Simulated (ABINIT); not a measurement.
# Excitons of Li2O (Fm-3m) on ever denser meshes

Aim: follow the lowest exciton of Li2O (Fm-3m) as the mesh is refined.

Main program and level: ABINIT 10.8.3; LDA and many-body steps on it, plane waves.

**1. Starting point**

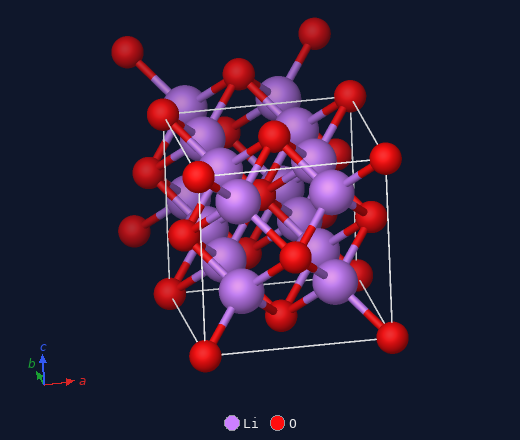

The cell as given, slightly off an axis (lithium purple, oxygen red). 1×2×1 cells are drawn. This picture shows the conventional cell, with its axes. Some periodic images of atoms are drawn too.

The cell and positions come from the Crystallography Open Database and are kept as given unless a step says otherwise.

**2. Empty states on the mesh, 6×6×6 mesh, 69 bands**

This step: ABINIT 10.8.3; DFT, LDA, plane waves, norm-conserving pseudopotentials.

The sums over transitions need many empty states on a uniform mesh; this step solves for them.

run.abi

```
acell 3*1.0 Angstrom
rprim 
  -0.000000000000 2.305000000000 2.305000000000
  2.305000000000 0.000000000000 2.305000000000
  2.305000000000 2.305000000000 -0.000000000000
ntypat 2
znucl 3 8
natom 3
typat 1 1 2
xred 
  0.250000000000 0.250000000000 0.250000000000
  0.750000000000 0.750000000000 0.750000000000
  0.000000000000 0.000000000000 0.000000000000
pp_dirpath "pseudos"
pseudos "Li.upf, O.upf"
ecut 36
ngkpt 6 6 6
nshiftk 1
shiftk 0 0 0
kptopt 1
chksymbreak 0
irdden 1
istwfk *1
nband 69
prtvol 0
optdriver 6
gwr_task "HDIAGO"
paral_kgb 0
occopt 1
indata_prefix "in"
outdata_prefix "out"
tmpdata_prefix "tmp"
```

Started as:

```bash
> OMP_NUM_THREADS=1 mpirun -n 4 abinit run.abi > log
```

Numbers of over 12 decimals in the logs are rounded to 6 here.

Output:

```text
.Version 10.8.3 of ABINIT. v10.8.2 released Aug 2026.

 Symmetries : space group Fm -3 m (#225); Bravais cF (face-center cubic)
[... echo of the input left out ...]
== DATASET  1 ==================================================================
-   mpi_nproc: 4, omp_nthreads: 1 (-1 if OMP is not activated)

--- !DatasetInfo
iteration_state: {dtset: 1, }
dimensions: {natom: 3, nkpt: 16, mband: 69, nsppol: 1, nspinor: 1, nspden: 1, mpw: 1724, }
cutoff_energies: {ecut:  36.0, pawecutdg:  -1.0, }
[...]
Indirect band gap semiconductor
 Fundamental gap:     4.840 (eV)
   VBM:     0.575 (eV) at k: [ 0.0000E+00,  0.0000E+00,  0.0000E+00]
   CBM:     5.416 (eV) at k: [ 5.0000E-01,  5.0000E-01,  0.0000E+00]
 Direct gap:         5.307 (eV) at k: [ 0.0000E+00,  0.0000E+00,  0.0000E+00]

== END DATASET(S) ==============================================================
================================================================================

 -outvars: echo values of variables after computation  --------
           etotal      0.0000000000E+00
            nband          69
             nkpt          16
          spgroup         225
 [... the other variables as echoed above ...]

 Calculation completed.
```

Run time: 21 s. Hardware: 4 MPI ranks of Arm Neoverse V1, shared host; peak memory 0.87 GiB.

Numbers from this step:

```
gap                                                           : 4.840 eV
k of the valence top                                          : 0, 0, 0
k of the conduction bottom                                    : 0.5, 0.5, 0
least direct gap                                              : 5.307 eV
k points computed                                             : 16
lowest point of the top converged band, above the valence top : 89.7239 eV
```

On this mesh the gap is 4.840 eV.

The density comes from a self-consistent run that is not shown.

**3. Screening, 6×6×6 mesh, 61 bands, screening to 163.3 eV**

The RPA dielectric matrix is built and inverted for each q.

This step: RPA screening on LDA, plane waves, norm-conserving pseudopotentials.

Changes to run.abi since step 2:

```diff
@@ -21,10 +21,11 @@
 chksymbreak 0
-irdden 1
 istwfk *1
-nband 69
-prtvol 0
-optdriver 6
-gwr_task "HDIAGO"
-paral_kgb 0
 occopt 1
+irdwfk 1
+optdriver 3
+nband 61
+ecuteps 6
+inclvkb 2
+awtr 1
+symchi 1
 indata_prefix "in"
```

Output:

```text
.Version 10.8.3 of ABINIT. v10.8.2 released Aug 2026.

 Symmetries : space group Fm -3 m (#225); Bravais cF (face-center cubic)
[... echo of the input left out ...]
== DATASET  1 ==================================================================
-   mpi_nproc: 4, omp_nthreads: 1 (-1 if OMP is not activated)

--- !DatasetInfo
iteration_state: {dtset: 1, }
dimensions: {natom: 3, nkpt: 16, mband: 61, nsppol: 1, nspinor: 1, nspden: 1, mpw: 1724, }
cutoff_energies: {ecut:  36.0, pawecutdg:  -1.0, }
[...]
--------------------------------------------------------------------------------
[... chi0 elements left out ...]
 For q-point:  0.000010 0.000020 0.000030
  dielectric constant =   2.7786
  dielectric constant without local fields =   3.0399

  Average fulfillment of the sum rule on Im[epsilon] for q-point    1 :     66.93  [%]
[... wings left out ...]
  q-point number  2        q = ( 0.166667, 0.000000, 0.000000) [r.l.u.]
--------------------------------------------------------------------------------
[... chi0 elements left out ...]
  Average fulfillment of the sum rule on Im[epsilon] for q-point    2 :     83.38  [%]

 [... 14 further q-points ...]
```

It took 32 s on 4 MPI ranks; peak memory 0.63 GiB; 2.2 min of CPU time.

This step gave:

- ε∞ with local fields, on this mesh, along the program's q direction: 2.779
- the same without local fields: 3.040
- plasma frequency: 25.99 eV
- plane waves in the screening matrix: 113

Local fields lower ε∞ by 9 %.

**4. Self-energy, 6×6×6 mesh, 61 bands, screening to 163.3 eV**

The self-energy is evaluated for the states that the input lists, and the levels follow from it, in one-shot runs by the linearised quasiparticle equation.

This step: G0W0 on LDA, plane waves, norm-conserving pseudopotentials.

Changes to run.abi since step 3:

```diff
@@ -24,8 +24,17 @@
 irdwfk 1
-optdriver 3
+optdriver 4
 nband 61
+gwcalctyp 0
+ecutsigx 36
+symsigma 1
+nkptgw 2
+kptgw 
+  0.0000000000 0.0000000000 0.0000000000
+  0.5000000000 0.5000000000 0.0000000000
+bdgw 
+  4 10
+  5 9
 ecuteps 6
-inclvkb 2
-awtr 1
-symchi 1
+irdscr 1
+ppmodel 1
 indata_prefix "in"
```

Output:

```text
.Version 10.8.3 of ABINIT. v10.8.2 released Aug 2026.

 Symmetries : space group Fm -3 m (#225); Bravais cF (face-center cubic)
[... echo of the input left out ...]
== DATASET  1 ==================================================================
-   mpi_nproc: 4, omp_nthreads: 1 (-1 if OMP is not activated)

--- !DatasetInfo
iteration_state: {dtset: 1, }
dimensions: {natom: 3, nkpt: 16, mband: 61, nsppol: 1, nspinor: 1, nspden: 1, mpw: 1724, }
cutoff_energies: {ecut:  36.0, pawecutdg:  -1.0, }
[...]
Band     E0 <VxcDFT>   SigX SigC(E0)      Z dSigC/dE  Sig(E)    E-E0       E
[...]
8  13.891 -12.976  -5.959  -4.464   0.810  -0.234 -10.907   2.070  15.961
        9  13.891 -12.976  -5.959  -4.464   0.810  -0.234 -10.907   2.070  15.961

== END DATASET(S) ==============================================================
================================================================================

 -outvars: echo values of variables after computation  --------
           etotal      0.0000000000E+00
            nband          61
             nkpt          16
          spgroup         225
 [... the other variables as echoed above ...]

 Calculation completed.
```

The job ended after 5.7 s (4 MPI ranks; peak memory 0.51 GiB; 22 s of CPU time).

This step gave:

- G0W0 gap on the points computed: 7.362 eV
- starting gap on the mesh: 4.840 eV
- k of the valence top: 0, 0, 0
- k of the conduction bottom: 0.5, 0.5, 0
- least direct G0W0 gap on the computed points: 7.832 eV

The gap on the mesh goes from 4.84 eV to 7.36 eV, a correction of +2.52 eV.

The gap opens by 2.522 eV; the next steps shift the empty bands rigidly by 2.525 eV.

**5. Dielectric constant by perturbation theory**

The response to a uniform field gives ε∞, a yardstick for the screening that GW builds on its mesh.

This step: DFT, LDA, linear response to an electric field, plane waves, norm-conserving pseudopotentials.

run.abi

```
acell 3*1.0 Angstrom
rprim 
  -0.000000000000 2.305000000000 2.305000000000
  2.305000000000 0.000000000000 2.305000000000
  2.305000000000 2.305000000000 -0.000000000000
ntypat 2
znucl 3 8
natom 3
typat 1 1 2
xred 
  0.250000000000 0.250000000000 0.250000000000
  0.750000000000 0.750000000000 0.750000000000
  0.000000000000 0.000000000000 0.000000000000
pp_dirpath "pseudos"
pseudos "Li.upf, O.upf"
ecut 36
ngkpt 8 8 8
nshiftk 1
shiftk 0.5 0.5 0.5
chksymbreak 0
ndtset 3
nband 6
occopt 1
istwfk *1
nstep 60
tolwfr1 1e-18
iscf2 -3
rfelfd2 2
kptopt2 2
getwfk2 1
tolwfr2 1e-18
rfelfd3 3
kptopt3 2
getwfk3 1
getddk3 2
tolvrs3 1e-08
rfdir 1 1 1
nqpt2 1
nqpt3 1
qpt 0 0 0
prtwf3 0
prtden 0
optforces1 0
optstress1 0
kptopt1 1
indata_prefix "in"
outdata_prefix "out"
tmpdata_prefix "tmp"
```

Output:

```text
.Version 10.8.3 of ABINIT. v10.8.2 released Aug 2026.

 DATASET    1 : space group Fm -3 m (#225); Bravais cF (face-center cubic)
[... echo of the input left out ...]
== DATASET  1 ==================================================================
-   mpi_nproc: 4, omp_nthreads: 1 (-1 if OMP is not activated)

--- !DatasetInfo
iteration_state: {dtset: 1, }
dimensions: {natom: 3, nkpt: 60, mband: 6, nsppol: 1, nspinor: 1, nspden: 1, mpw: 1726, }
cutoff_energies: {ecut:  36.0, pawecutdg:  -1.0, }
[...]
(from electric field response)
   if specified in the inputs, charge neutrality has been imposed
     j1       j2             matrix element
  dir pert dir pert     real part    imaginary part

[...]
2    3   3    5         0.0000000000         0.0000000000
   3    3   3    5        -1.8040205158         0.0000000000

== END DATASET(S) ==============================================================
================================================================================

 -outvars: echo values of variables after computation  --------
          spgroup         225
 [... the other variables as echoed above ...]

 Calculation completed.
```

It took 84 s on 4 MPI ranks; peak memory 0.41 GiB.

The field response gives a mean ε∞ of 2.91, which the model screening below takes as its input.

**6. Excitons**

Optical absorption needs the electron-hole interaction, solved here in a basis of vertical transitions on the mesh.

This step: Bethe-Salpeter equation on LDA with a scissors shift, plane waves, norm-conserving pseudopotentials.

run.abi

```
acell 3*1.0 Angstrom
rprim 
  -0.000000000000 2.305000000000 2.305000000000
  2.305000000000 0.000000000000 2.305000000000
  2.305000000000 2.305000000000 -0.000000000000
ntypat 2
znucl 3 8
natom 3
typat 1 1 2
xred 
  0.250000000000 0.250000000000 0.250000000000
  0.750000000000 0.750000000000 0.750000000000
  0.000000000000 0.000000000000 0.000000000000
pp_dirpath "pseudos"
pseudos "Li.upf, O.upf"
ecut 36
ngkpt 6 6 6
nshiftk 1
shiftk 0 0 0
kptopt 1
chksymbreak 0
istwfk *1
occopt 1
irdwfk 1
optdriver 99
bs_calctype 1
mbpt_sciss 2.525 eV
bs_loband 4
nband 8
bs_exchange_term 1
bs_coulomb_term 11
bs_coupling 0
bs_algorithm 1
bs_freq_mesh 0 11 0.1 eV
zcut 0.1 eV
ecuteps 3
ecutwfn 18
inclvkb 2
irdscr 1
indata_prefix "in"
outdata_prefix "out"
tmpdata_prefix "tmp"
```

Output:

```text
.Version 10.8.3 of ABINIT. v10.8.2 released Aug 2026.

 Symmetries : space group Fm -3 m (#225); Bravais cF (face-center cubic)
[... echo of the input left out ...]
== DATASET  1 ==================================================================
-   mpi_nproc: 4, omp_nthreads: 1 (-1 if OMP is not activated)

--- !DatasetInfo
iteration_state: {dtset: 1, }
dimensions: {natom: 3, nkpt: 16, mband: 8, nsppol: 1, nspinor: 1, nspden: 1, mpw: 620, }
cutoff_energies: {ecut:  18.0, pawecutdg:  -1.0, }
electrons: {nelect:   1.20000000E+01, charge:   0.00000000E+00, occopt:   1.00000000E+00, tsmear:   1.00000000E-02, }

 Exciton: Calculation of dielectric properties by solving the Bethe-Salpeter equation
 in frequency domain and reciprocal space on a transitions basis set.
 Based on a program developed by L. Reining, V. Olevano, F. Sottile,
 S. Albrecht, and G. Onida. Incorporated in ABINIT by M. Giantomassi.

.Using double precision arithmetic ; gwpc =  8

[... cell and pseudopotentials left out ...]
--------------------------------------------------------------------------------

 ==== K-mesh for the wavefunctions ====
 Number of points in the irreducible wedge :    16
[... list of points left out ...]
 Together with 48 symmetry operations and time-reversal symmetry
 yields   216 points in the full Brillouin Zone.

 ==== Q-mesh for the screening function ====
 Number of points in the irreducible wedge :    16
[... list of points left out ...]
 Together with 48 symmetry operations and time-reversal symmetry
 yields   216 points in the full Brillouin Zone.

 vcoul_init : cutoff-mode = AUXILIARY_FUNCTION
 q-points for optical limit:   1
     1)      0.000010    0.000020    0.000030
 setmesh: FFT mesh size selected  =    18x   18x   18
          total number of points  =         5832

 ==== Fundamental parameters for the solution of the Bethe-Salpeter equation: ====
 Algorithm: Direct diagonalization.
 Dimension of the v, W matrices,  npweps  = 51
 Cutoff for the wavefunctions,    npwwfn  = 609
 Number of k-points in the IBZ,   nkibz   = 16
 Highest empty band included,     nband   = 8
 === Spin UP ===
 Number of resonant transitions          1296
 Lowest occupied state                   4
 Highest occupied state                  6
 Lowest unoccupied state                 7
 Highest unoccupied state                8
 Minimum frequency [eV]           Emin    =   0.00
 Maximum frequency [eV]           Emax    =  11.00
 Frequency step [eV]              dE      =   0.10
 Lorentzian broadening [eV]       eta     =   0.10
 RPA L0 with KS energies and KS wavefunctions
 Scissors operator energy [eV] =          2.52
 Local fields effects (v term) included
 Excitonic effects (W term) included
 Full W_GG' included
 W is read from an external SCR file
 Resonant-only calculation (Hermitian case)

 Calculating epsilon_Macro(q-->0,w), along the following directions:
 q = (  0.800496  0.000000  0.000000) [r.l.u.]
 q = (  0.000000  0.800496  0.000000) [r.l.u.]
 q = (  0.000000  0.000000  0.800496) [r.l.u.]
 q = (  0.000000  0.693250  0.693250) [r.l.u.]
 q = (  0.693250  0.000000  0.693250) [r.l.u.]
 q = (  0.693250  0.693250  0.000000) [r.l.u.]
 Number of electrons calculated from density =   11.9846; Expected =   12.0000
 average of density, n =  0.072508
 r_s =    1.4877
 omega_plasma =   25.9745 [eV]

. Writing resonant excitonic Hamiltonian on file out_BSR; file size=   0.01 [Gb].
 Direct diagonalization of the resonant excitonic Hamiltonian, Matrix size= 1296
. Using LAPACK sequential version.
 Excitonic eigenvalues in eV up to n=   32
   6.76866   6.77397   6.77498   7.33627   7.34193   7.34412   7.63969   7.64054
   7.64301   7.65880   7.65970   7.76906   7.76945   7.77221   7.83201   7.84290
   7.84317   7.84322   7.84580   7.84601   7.84734   7.84954   7.86744   7.94056
   7.94397   8.00370   8.00516   8.01612   8.01630   8.01929   8.02379   8.02621

 First excitonic eigenvalue=    6.77 [eV]
 Last  excitonic eigenvalue=   16.85 [eV]

 GW  direct gap       7.83  0.00 [eV]
 EXC direct gap       6.77  0.00 [eV]
 EXC binding energy   1.06  0.00 [eV]

 Excitonic eigenvalues up to the GW energy gap [eV]
  1 (  6.77  0.00)
  2 (  6.77  0.00)
  3 (  6.77  0.00)
  4 (  7.34  0.00)
  5 (  7.34  0.00)
  6 (  7.34  0.00)
[...]
12 (  7.77  0.00)
 13 (  7.77  0.00)
 14 (  7.77  0.00)

 Macroscopic dielectric function:
 omega [eV] <KS_RPA_nlf>  <GW_RPA_nlf>  <BSE>
   0.0000   2.3508   0.0000   2.0283   0.0000   2.2670   0.0000
   0.1000   2.3511   0.0004   2.0284   0.0002   2.2672   0.0004
   0.2000   2.3517   0.0009   2.0287   0.0004   2.2677   0.0007
   0.3000   2.3528   0.0013   2.0292   0.0006   2.2687   0.0011
   0.4000   2.3544   0.0018   2.0298   0.0007   2.2699   0.0015
   0.5000   2.3564   0.0022   2.0307   0.0009   2.2716   0.0018
   0.6000   2.3589   0.0027   2.0317   0.0011   2.2736   0.0022
   0.7000   2.3618   0.0032   2.0329   0.0013   2.2760   0.0026
   0.8000   2.3652   0.0036   2.0343   0.0015   2.2788   0.0030
   0.9000   2.3690   0.0041   2.0359   0.0017   2.2820   0.0034

 Writing KS-RPA macroscopic dielectric function without local fields to file: out_RPA_NLF_MDF
 Writing GW-RPA macroscopic dielectric function without local fields to file: out_GW_NLF_MDF
 Writing EXC Macroscopic dielectric function to file: out_EXC_MDF

== END DATASET(S) ==============================================================
================================================================================

 -outvars: echo values of variables after computation  --------
           etotal      0.0000000000E+00
            nband           8
             nkpt          16
          spgroup         225
 [... the other variables as echoed above ...]

 Calculation completed.
```

It took 33 s on 4 MPI ranks; peak memory 0.3 GiB; 2.2 min of CPU time.

Numbers from this step:

* direct gap of the transition levels: 7.832 eV
* transitions in the window: 1296
* first strong exciton (over a fiftieth of the strongest listed): 6.769 eV
* lowest state: 6.769 eV
* binding of the lowest state below the direct gap: 1.063 eV
* Coulomb term of one mesh cell: 0.8447 eV

The binding is 1.3 times the screened Coulomb term of one mesh cell (0.84 eV), so it is not shown settled.

The lowest state lies at 6.769 eV, 1.063 eV under the direct gap.

Lines within 3 meV are set at the lowest of them, and the highest group, which the list may cut short, is left out; lines within 3 meV are set at the lowest of them, and the highest group, which the list may cut short, is left out. Lines of the exciton spectrum (strongest = 100):

```csv
position (eV),lines merged,"oscillator strength, relative"
6.769,1,54
6.774,2,100
7.336,1,45
7.342,2,85
7.640,3,0.3
7.659,2,0.1
7.769,3,0.6
```

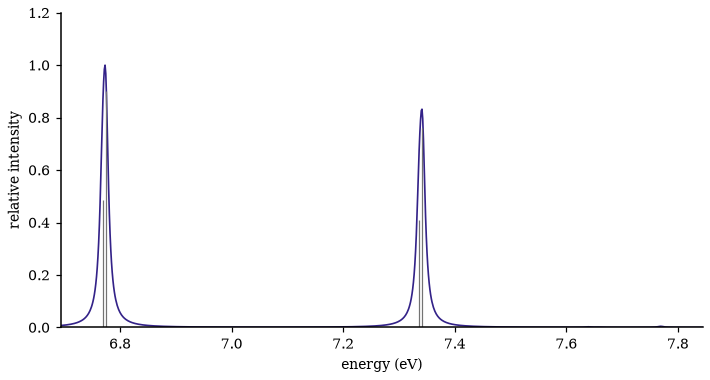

The exciton spectrum, broadened with Lorentzians of width 0.013 eV; bars mark the lines.

The ε₂ has structure finer than the step of the table below, so its rows give means over 0.5 eV, whole bins alone (the curve runs from 0 to 10.9 eV). Peaks (eV: height): BSE 6.80: 8.43, 7.30: 6.84, 7.90: 4.32, 8.30: 3.96, 8.70: 4.11, 9.80: 3.99, 10.20: 3.21; no electron-hole interaction 8.80: 3.28, 9.60: 7.06, 10.30: 4.98, 10.70: 4.79; Kohn-Sham, no shift 6.30: 3.38, 7.10: 7.05, 7.80: 4.94, 8.10: 4.85, 8.60: 4.88, 10.70: 3.07.

Mean over the three Cartesian directions of q; broadening 0.1 eV; transition window only. Limits: finite bands, cutoff and mesh; exciton not shown settled in the k mesh. ε₂ against photon energy; means over each step:

```csv
photon energy (eV),BSE,no electron-hole interaction,"Kohn-Sham, no shift"
0.5,0.00185,9.2e-4,0.00224
1.0,0.00381,0.00190,0.00461
1.5,0.00594,0.00290,0.00724
2.0,0.00844,0.00404,0.0104
2.5,0.0114,0.00529,0.0143
3.0,0.0153,0.00672,0.0196
3.5,0.0205,0.00845,0.0271
4.0,0.0280,0.0106,0.0391
4.5,0.0397,0.0132,0.0625
5.0,0.0603,0.0168,0.188
5.5,0.104,0.0216,0.386
6.0,0.245,0.0288,1.68
6.5,2.27,0.0402,2.66
7.0,3.94,0.0624,4.85
7.5,3.71,0.171,3.93
8.0,3.42,0.388,4.05
8.5,3.23,1.54,3.90
9.0,2.11,2.67,1.88
9.5,2.84,4.75,0.412
10.0,2.72,4.00,0.488
10.5,1.49,4.09,1.59
```

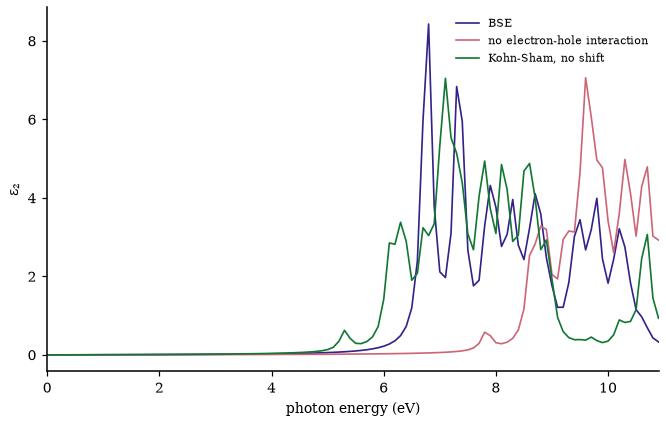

ε₂ against photon energy.

[end of part 1 of 3]

[Paths, hosts, dates, memory and timing lines, banners, echoed tables and standing remarks are left out of the program output.]

[Logs are printed without paths, hosts, clocks, repeated set-up lines and the standing remarks that a program may print on its own settings, such as how far it seeks lower states.]

[Runs of the session that timed out or met a known fault of the program may be left out.]

[Hosts, paths, dates, database ids (printed as entryN), source tags and the programs' standing remarks are cut or masked in the printed files.]

[G0W0 gaps are taken among the corrected bands and points alone; a level outside them can change the order at an edge.]

[Where the unnamed code stands beside ABINIT at settings called matched, ABINIT's density can come from a denser mesh and the files from another edition; pairs whose starting gaps differed by over 0.03 eV were left out, so agreement reads better than it is.]
